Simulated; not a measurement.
## The substitutional impurity Sr_Mg in MgF2 (P4_2/mnm) at charge −1

How does the lattice of MgF2 (P4_2/mnm) respond to Sr_Mg at charge −1, and which states lie at the filling edge? The model is a cell of 72 host atoms with 1 Mg taken out and 1 Sr put in.

Main program and level: unnamed code; plane-wave PAW DFT, PBEsol; relaxation and single points of a defect supercell at fixed charge in a uniform background.

**1. Starting point**

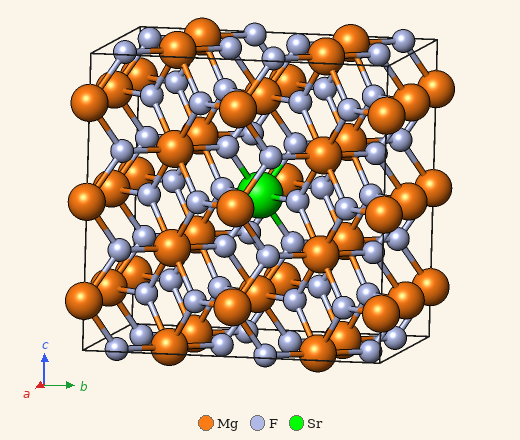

The cell as given, slightly off an axis (magnesium orange, fluorine light blue, strontium green). Some periodic images of atoms are drawn too.

The cell holds 72 atoms: 23 Mg, 48 F and 1 Sr. Its edges and angles: a = 9.279 Å, b = 9.279 Å, c = 9.191 Å, α = 90.0°, β = 90.0°, γ = 90.0°. It derives from MgF2 (space group P4_2/mnm). Nearest the centre at fractional (0.500, 0.500, 0.667): Sr68 at 0.00 Å, F15 at 1.99 Å, F71 at 1.99 Å, F28 at 2.00 Å, F54 at 2.00 Å, F34 at 2.00 Å, F48 at 2.00 Å, Mg62 at 3.06 Å. The cell carries charge −1.

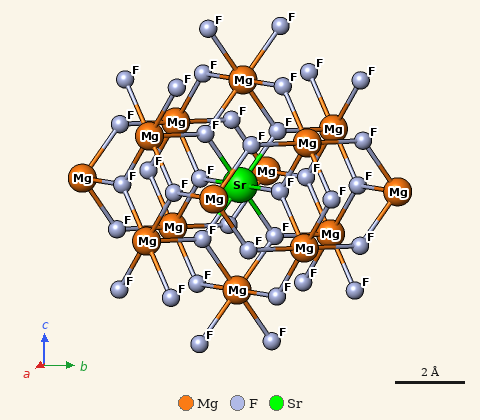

The atoms within 5 Å of the centre.

Screening for the image-charge correction: ε∞ = (2.03, 2.03, 2.06), ε0 = (5.73, 5.73, 4.84), from a response run on this crystal (DFPT, PBEsol) at that run's own cell.

The cell's shortest repeat is 9.2 Å.

Spin is on, and the cell's moment is fixed at 1 μB.

**2. Geometry, PBEsol**

Each atom starts 0.05 Å or so off its site in a random direction: a symmetric start keeps its symmetry, and would miss off-centre moves and Jahn–Teller distortions. Forces are taken at one point at (¼, ¼, ¼). The cell holds 1 electron more than the neutral one, with a uniform background that keeps it neutral on the whole. The electron count is odd, so at least one spin is unpaired; this run locks the moment at 1 μB.

Input file qm1_M1.relax/input.yaml:

```yaml
crystal:
  lattice:
    - [9.27873723, 0.0, 0.0]
    - [0.0, 9.27873723, 0.0]
    - [0.0, 0.0, 9.19092355]
  atoms:
    - { symbol: Mg, position: [0.25, 0.25, 0.16666667] }
    - { symbol: Mg, position: [0.0, 0.0, 0.0] }
    - { symbol: F, position: [0.34826869, 0.34826869, 0.0] }
    - { symbol: F, position: [0.40173131, 0.09826869, 0.16666667] }
    - { symbol: F, position: [0.15173131, 0.15173131, 0.0] }
    - { symbol: F, position: [0.09826869, 0.40173131, 0.16666667] }
    - { symbol: Mg, position: [0.25, 0.25, 0.5] }
    - { symbol: Mg, position: [0.0, 0.0, 0.33333333] }
    - { symbol: F, position: [0.34826869, 0.34826869, 0.33333333] }
    - { symbol: F, position: [0.40173131, 0.09826869, 0.5] }
    - { symbol: F, position: [0.15173131, 0.15173131, 0.33333333] }
    - { symbol: F, position: [0.09826869, 0.40173131, 0.5] }
    - { symbol: Mg, position: [0.25, 0.25, 0.83333333] }
    - { symbol: Mg, position: [0.0, 0.0, 0.66666667] }
    - { symbol: F, position: [0.34826869, 0.34826869, 0.66666667] }
    - { symbol: F, position: [0.40173131, 0.09826869, 0.83333333] }
    - { symbol: F, position: [0.15173131, 0.15173131, 0.66666667] }
    - { symbol: F, position: [0.09826869, 0.40173131, 0.83333333] }
    - { symbol: Mg, position: [0.25, 0.75, 0.16666667] }
    - { symbol: Mg, position: [0.0, 0.5, 0.0] }
    - { symbol: F, position: [0.34826869, 0.84826869, 0.0] }
    - { symbol: F, position: [0.40173131, 0.59826869, 0.16666667] }
    - { symbol: F, position: [0.15173131, 0.65173131, 0.0] }
    - { symbol: F, position: [0.09826869, 0.90173131, 0.16666667] }
    - { symbol: Mg, position: [0.25, 0.75, 0.5] }
    - { symbol: Mg, position: [0.0, 0.5, 0.33333333] }
    - { symbol: F, position: [0.34826869, 0.84826869, 0.33333333] }
    - { symbol: F, position: [0.40173131, 0.59826869, 0.5] }
    - { symbol: F, position: [0.15173131, 0.65173131, 0.33333333] }
    - { symbol: F, position: [0.09826869, 0.90173131, 0.5] }
    - { symbol: Mg, position: [0.25, 0.75, 0.83333333] }
    - { symbol: Mg, position: [0.0, 0.5, 0.66666667] }
    - { symbol: F, position: [0.34826869, 0.84826869, 0.66666667] }
    - { symbol: F, position: [0.40173131, 0.59826869, 0.83333333] }
    - { symbol: F, position: [0.15173131, 0.65173131, 0.66666667] }
    - { symbol: F, position: [0.09826869, 0.90173131, 0.83333333] }
    - { symbol: Mg, position: [0.75, 0.25, 0.16666667] }
    - { symbol: Mg, position: [0.5, 0.0, 0.0] }
    - { symbol: F, position: [0.84826869, 0.34826869, 0.0] }
    - { symbol: F, position: [0.90173131, 0.09826869, 0.16666667] }
    - { symbol: F, position: [0.65173131, 0.15173131, 0.0] }
    - { symbol: F, position: [0.59826869, 0.40173131, 0.16666667] }
    - { symbol: Mg, position: [0.75, 0.25, 0.5] }
    - { symbol: Mg, position: [0.5, 0.0, 0.33333333] }
    - { symbol: F, position: [0.84826869, 0.34826869, 0.33333333] }
    - { symbol: F, position: [0.90173131, 0.09826869, 0.5] }
    - { symbol: F, position: [0.65173131, 0.15173131, 0.33333333] }
    - { symbol: F, position: [0.59826869, 0.40173131, 0.5] }
    - { symbol: Mg, position: [0.75, 0.25, 0.83333333] }
    - { symbol: Mg, position: [0.5, 0.0, 0.66666667] }
    - { symbol: F, position: [0.84826869, 0.34826869, 0.66666667] }
    - { symbol: F, position: [0.90173131, 0.09826869, 0.83333333] }
    - { symbol: F, position: [0.65173131, 0.15173131, 0.66666667] }
    - { symbol: F, position: [0.59826869, 0.40173131, 0.83333333] }
    - { symbol: Mg, position: [0.75, 0.75, 0.16666667] }
    - { symbol: Mg, position: [0.5, 0.5, 0.0] }
    - { symbol: F, position: [0.84826869, 0.84826869, 0.0] }
    - { symbol: F, position: [0.90173131, 0.59826869, 0.16666667] }
    - { symbol: F, position: [0.65173131, 0.65173131, 0.0] }
    - { symbol: F, position: [0.59826869, 0.90173131, 0.16666667] }
    - { symbol: Mg, position: [0.75, 0.75, 0.5] }
    - { symbol: Mg, position: [0.5, 0.5, 0.33333333] }
    - { symbol: F, position: [0.84826869, 0.84826869, 0.33333333] }
    - { symbol: F, position: [0.90173131, 0.59826869, 0.5] }
    - { symbol: F, position: [0.65173131, 0.65173131, 0.33333333] }
    - { symbol: F, position: [0.59826869, 0.90173131, 0.5] }
    - { symbol: Mg, position: [0.75, 0.75, 0.83333333] }
    - { symbol: Sr, position: [0.5, 0.5, 0.66666667] }
    - { symbol: F, position: [0.84826869, 0.84826869, 0.66666667] }
    - { symbol: F, position: [0.90173131, 0.59826869, 0.83333333] }
    - { symbol: F, position: [0.65173131, 0.65173131, 0.66666667] }
    - { symbol: F, position: [0.59826869, 0.90173131, 0.83333333] }
  host:
    repeats: [2, 2, 3]
    atoms:
      - { symbol: Mg, position: [0.5, 0.5, 0.5] }
      - { symbol: Mg, position: [0.0, 0.0, 0.0] }
      - { symbol: F, position: [0.69653738, 0.69653738, 0.0] }
      - { symbol: F, position: [0.80346262, 0.19653738, 0.5] }
      - { symbol: F, position: [0.30346262, 0.30346262, 0.0] }
      - { symbol: F, position: [0.19653738, 0.80346262, 0.5] }
total_charge: -1
basis:
  ecutwfc: 420
  xc_grid: 2
hamiltonian:
  xc: pbesol
  pseudopotentials: { kind: paw, paw: { folder: soft_1 }, xc_functional: pbe }
kpoints:
  mp_grid: { grid: [1, 1, 1], shift: [0.25, 0.25, 0.25] }
magnetization:
  spin_polarized: true
  initial_magnetization: 1
  spin_locking: { lock_magnetization: hard }
scf:
  occupations: { method: fixed }
  max_iter: 60
output:
  forces: true
  charged_corrections:
    epsilon: [2.03, 2.03, 2.06]
    static_epsilon: [5.73, 5.73, 4.84]
    defect_position: [0.5, 0.5, 0.666667]
relax:
  f_tol: 0.02
  max_steps: 80
  random_displacement: { amplitude: 0.05, seed: 2998 }
checkpoint:
  write: "../qm1_M1.relax.run"
  compress: false
  write_wavefunctions: true
  write_every: 100000
```

Command:

```bash
dft run input.yaml --threads 4 --pin off --max-ram 7536MiB --backend cpu --events-out ev --progress --plain --runs-dir out
```

Numbers of over 12 decimals in the logs are rounded to 6 here.

Output:

```text
[... repeated set-up lines and file paths are left out, and long positions are rounded to six places ...]
Engine: dft, aarch64-unknown-linux-gnu
Pseudopotentials: kind: paw
Pseudopotential: Mg, paw, valence charge 10, recommended cutoff 420 eV (normal), soft_1/Mg.paw
Pseudopotential: F, paw, valence charge 7, recommended cutoff 420 eV (normal), soft_1/F.paw
Pseudopotential: Sr, paw, valence charge 10, recommended cutoff 420 eV (normal), soft_1/Sr.paw
Functional definition: PBEsol
  exchange = pbesol_x
  correlation = pbesol_c
Crystal: 72 atoms, lattice volume = 791.292 Å³
Basis set: ecut = 420 eV, 15483 PW (Γ), exchange–correlation on 128×128×128 points (8 copies of the dense FFT grid, shifted against one another)
Bands: 361, of which v1, the nominal top of the filled ones, is band 289 counted from 1 (288 counted from 0)
Symmetry: 1 space group operations
k-points: 1
Non-local potential: Mg, projectors of the file, l = 0: 3, l = 1: 2, l = 2: 1
Non-local potential: F, projectors of the file, l = 0: 2, l = 1: 2, l = 2: 1
Non-local potential: Sr, projectors of the file, l = 0: 3, l = 1: 2, l = 2: 2
PAW form: soft (Blöchl's): semilocal exchange-correlation on the pseudo side does not see the compensation charge
PAW frozen core: Mg, regenerated for the run's functional, and the local potential with it (the file was generated under x = pbe(κ = 0.804, μ = 0.219515), c = pbe(β = 0.066725))
PAW frozen core: F, regenerated for the run's functional, and the local potential with it (the file was generated under x = pbe(κ = 0.804, μ = 0.219515), c = pbe(β = 0.066725))
PAW frozen core: Sr, regenerated for the run's functional, and the local potential with it (the file was generated under x = pbe(κ = 0.804, μ = 0.219515), c = pbe(β = 0.066725))
PAW one-centre angular grid: Mg, 110 points (default); XC on 64 Gauss nodes
PAW one-centre angular grid: F, 110 points (default); XC on 64 Gauss nodes
PAW one-centre angular grid: Sr, 110 points (default); XC on 64 Gauss nodes
Initial density: superposition of atomic densities (chi_scale 0.1, normalization cell, long waves kept (reshape's long-wave potential 0.16 eV rms))
Starting moments: Σ|m| = 1 μB on 72 of 72 sites
Initial wavefunctions: pseudopotential atomic-orbital guess
Functional: x = pbesol(κ = 0.804, μ = 0.123457), c = pbesol(β = 0.046)
SCF iter   1: F=—  HF=-86024.775312 eV  |F-HF|=—  |Δ(HF+E_count)|=         —  Δρ=5.97e-2 (↑5.86e-2 ↓5.97e-2)  dr2=8.22e1  dr2_m=1.30e-2  M=1.000 μB ∫|m|=1.001 μB  β_m=0.30  ethr=3.10e-3  ⟨swp⟩=7.0  Hψ=2770  notcnv=0  defer=132
preconditioner: auto → Resta (q_TF=auto, 2.588 Å⁻¹)  ε∞=3.7  [insulator: Δε(μ)=0.826 eV  Ē_g=13.635 eV  n_scr=250 (ndim 8)  ℏωp=22.4 eV  f_vac=0.003  ε∞_Penn≈3.7]
spin=Collinear: Resta preconditioning applied to the charge; magnetization (m = ρ↑ − ρ↓) channel mixes plain (no charge-response kernel on spin).
SCF iter   2: F=—  HF=-86006.134009 eV  |F-HF|=—  |Δ(HF+E_count)|=    1.86e1  Δρ=3.45e-2 (↑3.33e-2 ↓3.45e-2)  dr2=3.25e1  dr2_m=6.94e-3  M=1.000 μB ∫|m|=1.003 μB  β_m=0.49  ethr=3.10e-3  ⟨swp⟩=2.0  Hψ=1316  notcnv=0  defer=138
SCF iter   3: F=—  HF=-85996.776848 eV  |F-HF|=—  |Δ(HF+E_count)|=    9.36e0  Δρ=1.04e-2 (↑9.98e-3 ↓1.04e-2)  dr2=4.41e0  dr2_m=1.08e-3  M=1.000 μB ∫|m|=1.011 μB  β_m=0.64  ethr=3.10e-3  ⟨swp⟩=3.0  Hψ=1318  notcnv=0  defer=139
SCF iter   4: F=—  HF=-85995.552270 eV  |F-HF|=—  |Δ(HF+E_count)|=    1.22e0  Δρ=2.57e-3 (↑2.52e-3 ↓2.57e-3)  dr2=2.35e-1  dr2_m=9.68e-5  M=1.000 μB ∫|m|=1.019 μB  β_m=0.75  ethr=7.64e-4  ⟨swp⟩=2.0  Hψ=1174  notcnv=0  defer=139
SCF iter   5: F=—  HF=-85995.552218 eV  |F-HF|=—  |Δ(HF+E_count)|=   5.13e-5  Δρ=8.91e-4 (↑8.88e-4 ↓8.91e-4)  dr2=2.07e-2  dr2_m=7.43e-6  M=1.000 μB ∫|m|=1.020 μB  β_m=0.85  ethr=4.07e-5  ⟨swp⟩=3.0  Hψ=987  notcnv=0  defer=141
SCF iter   6: F=—  HF=-85995.563076 eV  |F-HF|=—  |Δ(HF+E_count)|=   1.09e-2  Δρ=5.51e-4 (↑5.47e-4 ↓5.51e-4)  dr2=5.40e-3  dr2_m=5.00e-7  M=1.000 μB ∫|m|=1.019 μB  β_m=0.76  ethr=3.59e-6  ⟨swp⟩=2.0  Hψ=984  notcnv=0  defer=141
SCF iter   7: F=—  HF=-85995.564606 eV  |F-HF|=—  |Δ(HF+E_count)|=   1.53e-3  Δρ=1.29e-4 (↑1.29e-4 ↓1.25e-4)  dr2=3.80e-4  dr2_m=2.26e-7  M=1.000 μB ∫|m|=1.019 μB  β_m=0.84  ethr=9.35e-7  ⟨swp⟩=2.0  Hψ=1117  notcnv=0  defer=141
SCF iter   8: F=—  HF=-85995.564918 eV  |F-HF|=—  |Δ(HF+E_count)|=   3.12e-4  Δρ=2.56e-5 (↑2.56e-5 ↓2.49e-5)  dr2=1.83e-5  dr2_m=1.19e-8  M=1.000 μB ∫|m|=1.019 μB  β_m=0.92  ethr=6.59e-8  ⟨swp⟩=2.0  Hψ=980  notcnv=0  defer=141
SCF iter   9: F=-85995.564936 eV  HF=-85995.564941 eV  |F-HF|=5.34e-6  |Δ(HF+E_count)|=   2.27e-5  Δρ=2.15e-5 (↑2.15e-5 ↓2.13e-5)  dr2=8.06e-6  dr2_m=8.72e-10  M=1.000 μB ∫|m|=1.019 μB  ethr=1.73e-9  ⟨swp⟩=4.0  Hψ=2229  notcnv=0
SCF 1 converged in 9 iterations: F = -85995.564936 eV  dr2 = 8.06e-6
  greatest PAW one-centre occupation: 1.000 electrons in one spin orbital (limit 2), on the Mg atom at site 12 (counted from 0), in its partial waves of l = 0
relax step   1: F+E_penalty+E_count = -85995.56493568 eV  Δ(F+E_penalty+E_count) = +0.000e0 eV  max|allowed force component| = 5.814e0 eV/Å  Δτ_max = 0.0000 Å  (9 SCF iters, dr2 threshold 1.00e-5 eV, accepted)
[... the SCF cycles and remarks between the steps are left out from here to the last step ...]
relax step   2: F+E_penalty+E_count = -85999.70592259 eV  Δ(F+E_penalty+E_count) = -4.141e0 eV  max|allowed force component| = 1.857e0 eV/Å  Δτ_max = 0.1985 Å  (5 SCF iters, dr2 threshold 1.00e-4 eV, accepted)
relax step   3: F+E_penalty+E_count = -86000.74150492 eV  Δ(F+E_penalty+E_count) = -1.036e0 eV  max|allowed force component| = 1.981e-1 eV/Å  Δτ_max = 0.1586 Å  (6 SCF iters, dr2 threshold 1.00e-4 eV, accepted)
relax step   4: F+E_penalty+E_count = -86000.77864211 eV  Δ(F+E_penalty+E_count) = -3.714e-2 eV  max|allowed force component| = 4.323e-2 eV/Å  Δτ_max = 0.0298 Å  (6 SCF iters, dr2 threshold 2.45e-6 eV, accepted)
SCF iter   1: F=—  HF=-86000.777225 eV  |F-HF|=—  |Δ(HF+E_count)|=         —  Δρ=1.88e-4 (↑1.84e-4 ↓1.88e-4)  dr2=4.74e-4  dr2_m=4.10e-7  M=1.000 μB ∫|m|=1.017 μB  β_m=0.30  ethr=8.87e-7  ⟨swp⟩=4.0  Hψ=1401  notcnv=0  defer=141
SCF iter   2: F=—  HF=-86000.777181 eV  |F-HF|=—  |Δ(HF+E_count)|=   4.49e-5  Δρ=1.34e-4 (↑1.31e-4 ↓1.34e-4)  dr2=2.46e-4  dr2_m=1.99e-7  M=1.000 μB ∫|m|=1.017 μB  β_m=0.65  ethr=8.21e-8  ⟨swp⟩=1.0  Hψ=772  notcnv=0  defer=138
SCF iter   3: F=—  HF=-86000.777136 eV  |F-HF|=—  |Δ(HF+E_count)|=   4.46e-5  Δρ=1.12e-5 (↑1.09e-5 ↓1.12e-5)  dr2=2.09e-6  dr2_m=2.06e-9  M=1.000 μB ∫|m|=1.017 μB  β_m=0.68  ethr=4.26e-8  ⟨swp⟩=2.5  Hψ=1089  notcnv=0  defer=132
SCF iter   4: F=—  HF=-86000.779003 eV  |F-HF|=—  |Δ(HF+E_count)|=   1.87e-3  Δρ=5.15e-6 (↑5.15e-6 ↓5.12e-6)  dr2=4.00e-7  dr2_m=5.44e-10  M=1.000 μB ∫|m|=1.017 μB  β_m=0.72  ethr=3.63e-10  ⟨swp⟩=2.0  Hψ=1109  notcnv=0  defer=132
SCF iter   5: F=-86000.779003 eV  HF=-86000.779003 eV  |F-HF|=1.11e-8  |Δ(HF+E_count)|=   1.37e-7  Δρ=1.25e-6 (↑1.24e-6 ↓1.25e-6)  dr2=4.17e-8  dr2_m=3.55e-11  M=1.000 μB ∫|m|=1.017 μB  ethr=1.73e-11  ⟨swp⟩=4.0  Hψ=2173  notcnv=0
SCF 5 converged in 5 iterations: F = -86000.779003 eV  dr2 = 4.17e-8
relax step   5: F+E_penalty+E_count = -86000.77900341 eV  Δ(F+E_penalty+E_count) = -3.613e-4 eV  max|allowed force component| = 1.444e-3 eV/Å  Δτ_max = 0.0038 Å  (5 SCF iters, accepted)
NSCF: frozen V_eff on 1 k-points
the band table was solved once a step of the walk had ended and its energy, with any forces and stress, was formed, with the checks that follow a solve (3050 applications of the Hamiltonian). They found nothing against the state; [...]
SCF converged after 5 iterations
Magnetization: 1.0000 μB (289.0000 up, 288.0000 down)
Absolute magnetization: 1.0199 μB (∫|ρ↑−ρ↓|, with the PAW one-centre terms)
Spin contamination: 0.0002 ħ² per cell (⟨S²⟩ above its minimum at these occupations)
Per-site moments (μB) at R_I (Å): [(0.00351366, 0.819066), (0.00343448, 0.812254), (0.00230317, 0.821031), [... 69 left out ...]
Free energy (F): -86000.779003 eV
Harris-Foulkes:  -86000.779003 eV  (|F-HF|=1.11e-8)
Internal energy: -86000.779003 eV  (E = F + TS)
E sigma→0 (E₀):  -86000.779003 eV
Fermi energy:    9.896543 (↑ 9.896543, ↓ 2.368861) eV
--- Per-component energies (eV) ---
  E_band       = -9509.255918
  E_kinetic    = 11442.723546
  E_local      = -65535.654054  (includes V_loc(G=0)·N_el)
  E_nonlocal   = 8932.528243
  E_hartree    = 22933.139117
  E_xc         = -4470.580406
  E_vxc        = -5705.939603  (∫ρ·V_xc dr)
  E_paw        = -18824.413402  (= ΣΔE_a)
  E_vpaw       = -4509.225056  (= ΣTr[D̂ρ^β])
  E_aug_tail   = 0.028793  (compensation charges beyond the density's cutoff)
  E_ewald      = -40482.076270
  E_core_change = 3.525429  (= ΣΔE_core)
  E_smearing   = -0.000000  (= −TS)
  E_closure    = -0.000000  (closes the sum)
  E_deformation_potential = -13.207390  (in the stress; not in F)
  Σ components = -86000.779003   (vs F -86000.779003, Δ=0.00e0)
--- Forces (eV/Å), atoms counted from 1 ---
  atom   1  Mg    -0.00011363     0.00019776    -0.00029332
  atom   2  Mg    -0.00050079    -0.00049293     0.00038309
  [... 12 atoms left out ...]
  atom  15  F      0.00033564    -0.00042665    -0.00009280
  [... 12 atoms left out ...]
  atom  28  F      0.00037118     0.00021165     0.00027107
  [... 5 atoms left out ...]
  atom  34  F     -0.00019457     0.00028905    -0.00071317
  atom  35  F     -0.00028397    -0.00001379    -0.00029404
  [... 12 atoms left out ...]
  atom  48  F      0.00015228    -0.00045826     0.00066191
  [... 5 atoms left out ...]
  atom  54  F     -0.00043291    -0.00034776    -0.00106910
  [... 1 atom left out ...]
  atom  56  Mg     0.00021301     0.00034923     0.00144405
  [... 5 atoms left out ...]
  atom  62  Mg     0.00039870     0.00040710    -0.00127499
  [... 5 atoms left out ...]
  atom  68  Sr     0.00051209    -0.00009118     0.00031481
  [... 2 atoms left out ...]
  atom  71  F     -0.00037047    -0.00001422     0.00000774
  [... 1 atom left out ...]
  max |Σ_I F_I| component: 2.45e-5 eV/Å
--- Charged-cell corrections in eV (Makov–Payne, q = -1.000 e, ε = [5.730, 5.730, 4.840]) ---
  F (periodic)     = -86000.779003  (uncorrected; the corrections below are reported, never added to it)
  E_corr1          = +0.406973  (monopole, q²α_M/2ε̄L, of the cell on which ε is isotropic)
  F Makov-Payne    = -86000.372031  (F + E_corr1; no measured alignment; for a localised charge, not one spread in a band: unchecked)
  no potential alignment in this run, which stands beside a crystal: run the host's input off dft write-host-input, and read the two finished runs by dft place-levels (neither reads a slab, a wire or a sheet, whose cell leaves a vacuum)
--- Band table (eV) ---
  k-point 0 ↑: bands = ["-68.0597", "-68.0595", "-67.9689", "-67.9676", [... 353 left out ...] "17.9768", "17.9944", "18.0351", "18.0681"]
  k-point 0 ↓: bands = ["-68.0550", "-68.0549", "-67.9654", "-67.9640", [... 353 left out ...] "18.0364", "18.0563", "18.1079", "18.1205"]
--- Relaxed structure (5 steps of the walk, 5 accepted, 0 SCFs on fresh bases) ---
  F+E_penalty+E_count = -86000.77900341 eV   max|allowed force component| = 1.444e-3 eV/Å
  atoms:
    - { symbol: Mg, position: [0.251702, 0.251427, 0.167125] }
    - { symbol: Mg, position: [0.000565, 4.9778538464806296e-5, 0.002499] }
    [... 12 atoms left out ...]
    - { symbol: F, position: [0.328931, 0.329454, 0.667062] }
    [... 12 atoms left out ...]
    - { symbol: F, position: [0.392905, 0.607335, 0.469871] }
    [... 5 atoms left out ...]
    - { symbol: F, position: [0.393132, 0.607552, 0.864504] }
    - { symbol: F, position: [0.158047, 0.648244, 0.667233] }
    [... 12 atoms left out ...]
    - { symbol: F, position: [0.608415, 0.392030, 0.468451] }
    [... 5 atoms left out ...]
    - { symbol: F, position: [0.608651, 0.392250, 0.865920] }
    [... 1 atom left out ...]
    - { symbol: Mg, position: [0.500391, 0.500241, 0.009587] }
    [... 5 atoms left out ...]
    - { symbol: Mg, position: [0.500310, 0.500172, 0.324777] }
    [... 5 atoms left out ...]
    - { symbol: Sr, position: [0.501743, 0.498825, 0.667186] }
    [... 2 atoms left out ...]
    - { symbol: F, position: [0.671078, 0.671676, 0.667317] }
    [... 1 atom left out ...]
```

Wall time 2.4 min (4 threads of Arm Neoverse V1, shared host); peak memory 3.2 GiB; 9.3 min of CPU time.

(Part 1 of 2 ends here.)

[Logs are printed without paths, hosts, clocks, repeated set-up lines and the standing remarks that a program may print on its own settings, such as how far it seeks lower states.]

[Hosts, paths, dates, database ids (printed as entryN), source tags and the programs' standing remarks are cut or masked in the printed files.]

[A defect's name tells the site on which it was built; relaxed atoms can leave that site.]

[For some hosts the program warned that the k-mesh of the response run may be too coarse for force constants and the static dielectric constant; such warnings are not shown here.]
